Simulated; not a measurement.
C2H7AlS: geometry relaxation (part 1 of 2)

- system: C2H7AlS
- method: RKS PBE0-D4/def2-TZVP

Figures and captions count atoms from 1; the log counts them from 0 in places.

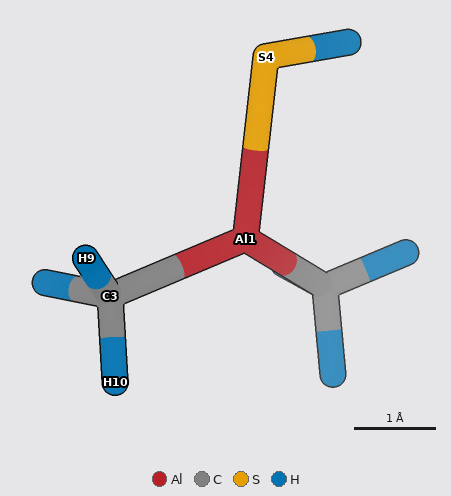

The structure as given in the input (stick view, seen at a tilt; atoms are numbered from 1 in the order of the input). Sticks mark near contacts.

### The input
```yaml
crystal:
  periodic: [false, false, false]
  atoms:
    - {symbol: Al, position_ang: [0.027793, -0.012318, 0.100567]}
    - {symbol: C, position_ang: [-0.522411, 0.239491, -1.749612]}
    - {symbol: C, position_ang: [0.799120, -1.615982, 0.884206]}
    - {symbol: S, position_ang: [-1.208165, 1.218215, 1.649906]}
    - {symbol: H, position_ang: [0.253064, -0.098014, -2.444427]}
    - {symbol: H, position_ang: [-0.737563, 1.286292, -1.981612]}
    - {symbol: H, position_ang: [-1.425286, -0.337304, -1.973761]}
    - {symbol: H, position_ang: [0.089979, -2.449117, 0.854999]}
    - {symbol: H, position_ang: [1.085971, -1.469118, 1.929092]}
    - {symbol: H, position_ang: [1.692624, -1.936252, 0.339108]}
    - {symbol: H, position_ang: [-1.810753, 1.980400, 0.721625]}
basis:
  gaussian: {orbitals: def2-TZVP}
hamiltonian: {xc: pbe0, dispersion: d4}
relax: {f_tol: 0.005, max_steps: 200}
```

Machine: 8 threads of Arm Neoverse V1, 23 GiB of memory available, shared host.

Launched with:
```bash
dft run in.yaml --threads 8 --pin off --events-out ev --progress --plain --max-ram 19148MiB
```

### Log
```
Functional definition: PBE0
  name "PBE0"
  cite "Adamo & Barone, J. Chem. Phys. 110, 6158 (1999) doi:10.1063/1.478522"
  cite "Perdew, Burke & Ernzerhof, Phys. Rev. Lett. 77, 3865 (1996) doi:10.1103/PhysRevLett.77.3865"
  parent pbe
  parameter a = 0.25
  parameter kappa = 0.804
  parameter beta = 0.06672455060314922
  exchange = (1 - a)*pbe_x(kappa = kappa, mu = beta*pi^2/3) + a*exact_x
  correlation = pbe_c(beta = beta)
1218 factors; their error is unknown
mean field evaluation 1: about -19602.4128 eV, gradient 7.1e1 eV
mean field evaluation 2: about -19598.6066 eV, gradient 7.5e1 eV
mean field evaluation 4: about -19613.7644 eV, gradient 3.2e0 eV
mean field evaluation 8: about -19613.7884 eV, gradient 3.0e-2 eV
mean field evaluation 16: about -19613.8161 eV, gradient 9.5e-5 eV
mean field -19613.81610698 eV, -720.7944472093 hartree, gradient 9.3e-6 eV, S^2 0.000000; 0 other end points of the search recorded, 0 dependent functions left out
the calculation of the forces begins
reference -19613.81613977 eV, -720.7944484146 hartree; 24, 24 occupied and 154, 154 virtual orbitals, 1218 factors
relax step   1: F+E_penalty+E_count = -19613.98877629 eV  Δ(F+E_penalty+E_count) = +0.000e0 eV  max|allowed force component| = 1.734e0 eV/Å  Δτ_max = 0.0000 Å  (28 SCF iters, accepted)
these checks for a lower state are left out or cut short: starts, cluster_reference, orbital_swaps, neighbouring_geometries, increment
1218 factors; their error is unknown
mean field -19614.02595661 eV, -720.8021590412 hartree, gradient 6.5e-6 eV, S^2 0.000000; 0 other end points of the search recorded, 0 dependent functions left out
[... from here on the field's lines of each further geometry are left out, up to the last ...]
relax step   2: F+E_penalty+E_count = -19614.19907125 eV  Δ(F+E_penalty+E_count) = -2.103e-1 eV  max|allowed force component| = 3.421e-1 eV/Å  Δτ_max = 0.1948 Å  (30 SCF iters, accepted)
relax step   3: F+E_penalty+E_count = -19614.21895928 eV  Δ(F+E_penalty+E_count) = -1.989e-2 eV  max|allowed force component| = 1.140e-1 eV/Å  Δτ_max = 0.0499 Å  (29 SCF iters, accepted)
relax step   4: F+E_penalty+E_count = -19614.19409569 eV  Δ(F+E_penalty+E_count) = +2.486e-2 eV  max|allowed force component| = 4.550e-1 eV/Å  Δτ_max = 0.1309 Å  (29 SCF iters, rejected (line search))
relax step   5: F+E_penalty+E_count = -19614.22496765 eV  Δ(F+E_penalty+E_count) = -6.008e-3 eV  max|allowed force component| = 8.048e-2 eV/Å  Δτ_max = 0.0655 Å  (28 SCF iters, accepted)
relax step   6: F+E_penalty+E_count = -19614.22583968 eV  Δ(F+E_penalty+E_count) = -8.720e-4 eV  max|allowed force component| = 1.730e-2 eV/Å  Δτ_max = 0.0295 Å  (30 SCF iters, accepted)
relax step   7: F+E_penalty+E_count = -19614.22604408 eV  Δ(F+E_penalty+E_count) = -2.044e-4 eV  max|allowed force component| = 4.589e-3 eV/Å  Δτ_max = 0.0225 Å  (28 SCF iters, accepted)
relax step   8: F+E_penalty+E_count = -19614.22606431 eV  Δ(F+E_penalty+E_count) = -2.023e-5 eV  max|allowed force component| = 7.062e-2 eV/Å  Δτ_max = 0.0679 Å  (28 SCF iters, accepted)
relax step   9: F+E_penalty+E_count = -19614.22636334 eV  Δ(F+E_penalty+E_count) = -2.990e-4 eV  max|allowed force component| = 2.809e-2 eV/Å  Δτ_max = 0.0098 Å  (29 SCF iters, accepted)
relax step  10: F+E_penalty+E_count = -19614.22654456 eV  Δ(F+E_penalty+E_count) = -1.812e-4 eV  max|allowed force component| = 7.111e-3 eV/Å  Δτ_max = 0.0191 Å  (29 SCF iters, accepted)
relax step  11: F+E_penalty+E_count = -19614.22672098 eV  Δ(F+E_penalty+E_count) = -1.764e-4 eV  max|allowed force component| = 4.545e-2 eV/Å  Δτ_max = 0.0564 Å  (29 SCF iters, accepted)
relax step  12: F+E_penalty+E_count = -19614.22683104 eV  Δ(F+E_penalty+E_count) = -1.101e-4 eV  max|allowed force component| = 3.421e-2 eV/Å  Δτ_max = 0.0227 Å  (29 SCF iters, accepted)
relax step  13: F+E_penalty+E_count = -19614.22696129 eV  Δ(F+E_penalty+E_count) = -1.303e-4 eV  max|allowed force component| = 1.876e-2 eV/Å  Δτ_max = 0.0289 Å  (29 SCF iters, accepted)
relax step  14: F+E_penalty+E_count = -19614.22707434 eV  Δ(F+E_penalty+E_count) = -1.131e-4 eV  max|allowed force component| = 2.774e-2 eV/Å  Δτ_max = 0.0354 Å  (29 SCF iters, accepted)
relax step  15: F+E_penalty+E_count = -19614.22714098 eV  Δ(F+E_penalty+E_count) = -6.664e-5 eV  max|allowed force component| = 2.032e-2 eV/Å  Δτ_max = 0.0160 Å  (30 SCF iters, accepted)
relax step  16: F+E_penalty+E_count = -19614.22719850 eV  Δ(F+E_penalty+E_count) = -5.752e-5 eV  max|allowed force component| = 8.881e-3 eV/Å  Δτ_max = 0.0239 Å  (28 SCF iters, accepted)
relax step  17: F+E_penalty+E_count = -19614.22716355 eV  Δ(F+E_penalty+E_count) = +3.494e-5 eV  max|allowed force component| = 3.721e-2 eV/Å  Δτ_max = 0.0148 Å  (29 SCF iters, rejected (line search))
relax step  18: F+E_penalty+E_count = -19614.22721928 eV  Δ(F+E_penalty+E_count) = -2.078e-5 eV  max|allowed force component| = 2.801e-3 eV/Å  Δτ_max = 0.0073 Å  (29 SCF iters, accepted)
relax step  19: F+E_penalty+E_count = -19614.22724082 eV  Δ(F+E_penalty+E_count) = -2.154e-5 eV  max|allowed force component| = 8.442e-3 eV/Å  Δτ_max = 0.0205 Å  (28 SCF iters, accepted)
relax step  20: F+E_penalty+E_count = -19614.22725259 eV  Δ(F+E_penalty+E_count) = -1.177e-5 eV  max|allowed force component| = 1.076e-2 eV/Å  Δτ_max = 0.0193 Å  (29 SCF iters, accepted)
relax step  21: F+E_penalty+E_count = -19614.22726140 eV  Δ(F+E_penalty+E_count) = -8.813e-6 eV  max|allowed force component| = 6.562e-3 eV/Å  Δτ_max = 0.0082 Å  (30 SCF iters, accepted)
the calculation of the forces begins
reference -19614.05337269 eV, -720.8031665634 hartree; 24, 24 occupied and 154, 154 virtual orbitals, 1218 factors
relax step  22: F+E_penalty+E_count = -19614.22726792 eV  Δ(F+E_penalty+E_count) = -6.520e-6 eV  max|allowed force component| = 2.966e-3 eV/Å  Δτ_max = 0.0066 Å  (30 SCF iters, accepted)
```

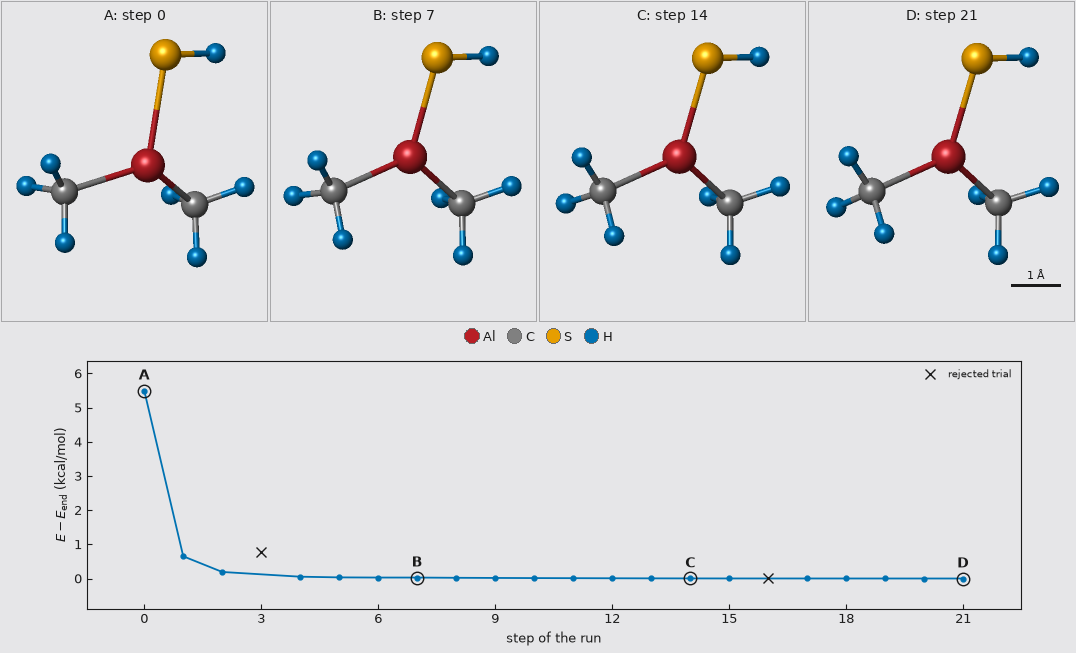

Frames of the relaxation (ball-and-stick view, seen at a tilt) above the curves, on which the letters mark them (the first geometry is step 0 here and step 1 in the log).

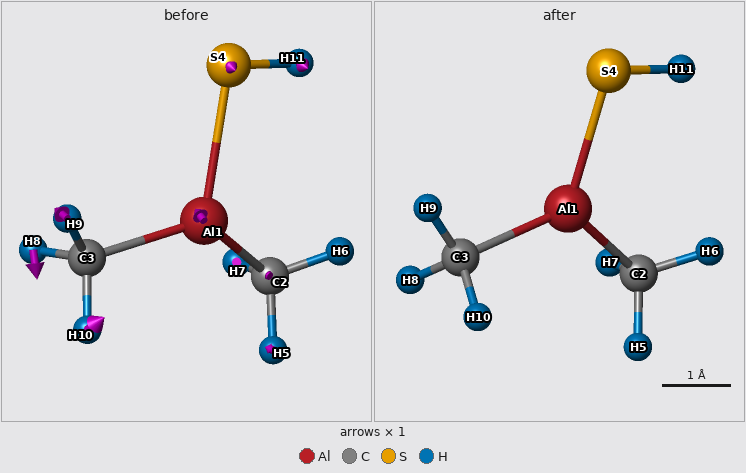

Before (left) and after (right) the relaxation, at one scale (ball-and-stick view, seen at a tilt). The pink arrows give the displacements, at true length. After 21 geometry steps the energy has fallen by 5.50 kcal/mol. The largest force component goes from 1.7 to 0.003 eV/Å. The line search rejected the trial steps at points 3, 16 (counted from 0) and went back. The largest move after the best rigid fit is that of H8, 0.45 Å. By element the largest moves are H 0.45 Å, Al 0.29 Å, S 0.19 Å, C 0.09 Å. Among the contacts that change: Al1–S4 2.333 → 2.196 Å. Among the angles that change: C2–Al1–S4 114.4° → 119.4°, C3–Al1–S4 112.2° → 116.3°, C2–Al1–C3 127.0° → 124.3°. (Atoms are counted from 1 in the order of the input.)

```
1218 factors; their error is unknown
mean field -19614.05334017 eV, -720.8031653685 hartree, gradient 1.9e-5 eV, S^2 0.000000; 1 other end points of the search recorded, 0 dependent functions left out
the calculation of the forces begins
reference -19614.05337269 eV, -720.8031665634 hartree; 24, 24 occupied and 154, 154 virtual orbitals, 1218 factors
Total energy: -19614.22730044 eV, -720.8095582903 hartree
Atom 0 at    -0.238280    -0.106081     0.165048 Å, force     0.002775    -0.000785     0.002217 eV/Å
Atom 1 at    -0.593651     0.181021    -1.730879 Å, force    -0.000696    -0.000917    -0.000583 eV/Å
Atom 2 at     0.776173    -1.608355     0.877149 Å, force    -0.002966     0.001728    -0.000714 eV/Å
Atom 3 at    -1.035616     1.314693     1.636916 Å, force     0.000640    -0.001580     0.000177 eV/Å
Atom 4 at     0.224141    -0.191897    -2.354264 Å, force     0.000307     0.000006     0.000699 eV/Å
Atom 5 at    -0.755257     1.233640    -1.975722 Å, force     0.000157     0.000326     0.000459 eV/Å
Atom 6 at    -1.496047    -0.362537    -2.032262 Å, force    -0.000848     0.000395    -0.000713 eV/Å
Atom 7 at     0.365362    -2.560777     0.526756 Å, force     0.000498    -0.001275    -0.000321 eV/Å
Atom 8 at     0.786773    -1.628459     1.969196 Å, force     0.000168     0.000606     0.000102 eV/Å
Atom 9 at     1.815665    -1.572396     0.534389 Å, force     0.001126    -0.000179    -0.000256 eV/Å
Atom 10 at    -1.604890     2.107441     0.713763 Å, force    -0.001160     0.001675    -0.001067 eV/Å
Dipole moment:     0.052534    -0.120409    -0.325458 e Å
```

### Trajectory as extended XYZ (Å, eV, eV/Å), 22 frames, from step=1 to step=22
```
11
Properties=species:S:1:pos:R:3:forces:R:3 step=1 energy=-19613.98878
Al    0.0278   -0.0123    0.1006   -1.7340   0.2194   1.0184
C    -0.5224    0.2395   -1.7496    0.4661   0.2280  -0.2160
C     0.7991   -1.6160    0.8842    0.5506   0.1411  -0.0158
S    -1.2082    1.2182    1.6499    0.8427  -0.5359  -0.8127
H     0.2531   -0.0980   -2.4444   -0.0401   0.0043  -0.0724
H    -0.7376    1.2863   -1.9816   -0.0138  -0.0253   0.0006
H    -1.4253   -0.3373   -1.9738    0.0039  -0.0436   0.1715
H     0.0900   -2.4491    0.8550   -0.1072   0.1093  -0.0820
H     1.0860   -1.4691    1.9291   -0.0216   0.0040  -0.0201
H     1.6926   -1.9363    0.3391    0.0124  -0.0914   0.0397
H    -1.8108    1.9804    0.7216    0.0410  -0.0098  -0.0112
11
Properties=species:S:1:pos:R:3:forces:R:3 step=2 energy=-19614.19907
Al   -0.1514   -0.0767    0.1415   -0.1833   0.1361   0.2566
C    -0.5188    0.2435   -1.7544    0.1420   0.0267   0.0946
C     0.8091   -1.6096    0.8854    0.0576   0.1579  -0.0773
S    -1.1768    1.2185    1.6458    0.2426  -0.2420  -0.3421
H     0.2722   -0.0940   -2.4321   -0.0321  -0.0158   0.1022
H    -0.7312    1.2917   -1.9799   -0.0244  -0.0219   0.0276
H    -1.4182   -0.3319   -1.9955   -0.0697  -0.0073  -0.0933
H     0.1155   -2.4559    0.8559    0.0032  -0.1068   0.0357
H     1.0964   -1.4583    1.9290   -0.0395   0.0023  -0.0077
H     1.7033   -1.9070    0.3275   -0.0936   0.0588  -0.0134
H    -1.7557    1.9862    0.7070   -0.0026   0.0119   0.0171
11
Properties=species:S:1:pos:R:3:forces:R:3 step=3 energy=-19614.21896
Al   -0.1957   -0.0973    0.1516    0.0369  -0.0583  -0.1140
C    -0.5270    0.2360   -1.7447    0.0039  -0.0486   0.0420
C     0.8004   -1.6081    0.8826   -0.0637   0.0243  -0.0266
S    -1.1705    1.2001    1.6213   -0.0333   0.0957   0.0834
H     0.2849   -0.1093   -2.3913   -0.0194  -0.0047   0.0308
H    -0.7160    1.2895   -1.9651   -0.0021  -0.0070   0.0106
H    -1.4283   -0.3209   -2.0315    0.0333   0.0316  -0.0424
H     0.1408   -2.4855    0.8717    0.0629  -0.0050   0.0147
H     1.1014   -1.4437    1.9200   -0.0032  -0.0045  -0.0018
H     1.6907   -1.8692    0.3028   -0.0447   0.0296  -0.0028
H    -1.7363    2.0146    0.7127    0.0293  -0.0530   0.0062
11
Properties=species:S:1:pos:R:3:forces:R:3 step=4 energy=-19614.19410 accepted=F
Al   -0.2517   -0.1139    0.1519    0.1918   0.0652   0.1813
C    -0.5270    0.2249   -1.7375   -0.0818   0.1962  -0.0430
C     0.7678   -1.5956    0.8818    0.1542   0.0885   0.0699
S    -1.0652    1.2720    1.6506   -0.1232  -0.0140  -0.1554
H     0.2870   -0.1169   -2.3696    0.3247  -0.0318  -0.0280
H    -0.7168    1.2745   -1.9649    0.0827   0.1273   0.0446
H    -1.3978   -0.3059   -2.0999   -0.4550  -0.2897  -0.0682
H     0.1900   -2.5096    0.8707   -0.4082  -0.3910   0.0088
H     1.0757   -1.4454    1.9175    0.0159   0.1068   0.0514
H     1.6548   -1.8326    0.2992    0.2458   0.1059  -0.1466
H    -1.7725    1.9548    0.7303    0.0532   0.0366   0.0852
11
Properties=species:S:1:pos:R:3:forces:R:3 step=5 energy=-19614.22497
Al   -0.2303   -0.1064    0.1609    0.0033  -0.0182   0.0022
C    -0.5417    0.2203   -1.7377   -0.0126  -0.0356  -0.0258
C     0.7820   -1.6120    0.8788   -0.0093  -0.0150  -0.0242
S    -1.1323    1.2505    1.6372    0.0605  -0.0805   0.0532
H     0.3006   -0.1070   -2.3552   -0.0077   0.0098   0.0304
H    -0.7350    1.2731   -1.9573    0.0012   0.0031   0.0018
H    -1.4184   -0.3451   -2.0769    0.0202   0.0193   0.0171
H     0.1779   -2.5271    0.8374    0.0219   0.0429   0.0033
H     1.0678   -1.4598    1.9226   -0.0034  -0.0037  -0.0067
H     1.6913   -1.8116    0.3016   -0.0420   0.0285   0.0187
H    -1.7174    2.0313    0.7188   -0.0322   0.0495  -0.0700
11
Properties=species:S:1:pos:R:3:forces:R:3 step=6 energy=-19614.22584
Al   -0.2386   -0.1047    0.1646    0.0079  -0.0173  -0.0059
C    -0.5454    0.2131   -1.7347   -0.0021   0.0033   0.0032
C     0.7768   -1.6078    0.8748   -0.0026   0.0091   0.0025
S    -1.1241    1.2540    1.6437   -0.0033   0.0077   0.0046
H     0.3044   -0.1184   -2.3380    0.0050   0.0003  -0.0046
H    -0.7353    1.2646   -1.9629   -0.0023   0.0008  -0.0012
H    -1.4178   -0.3548   -2.0765   -0.0049   0.0007  -0.0017
H     0.1863   -2.5282    0.8096   -0.0014  -0.0065   0.0007
H     1.0506   -1.4703    1.9234   -0.0021  -0.0012   0.0016
H     1.6932   -1.7821    0.3032    0.0024   0.0044  -0.0003
H    -1.7058    2.0409    0.7229    0.0034  -0.0013   0.0009
```

The PBE0-D4/def2-TZVP relaxation behind this (11 atoms in its input) needed 36 s of wall time on 8 threads of Arm Neoverse V1. The machine was shared with other jobs. The program was a development build.
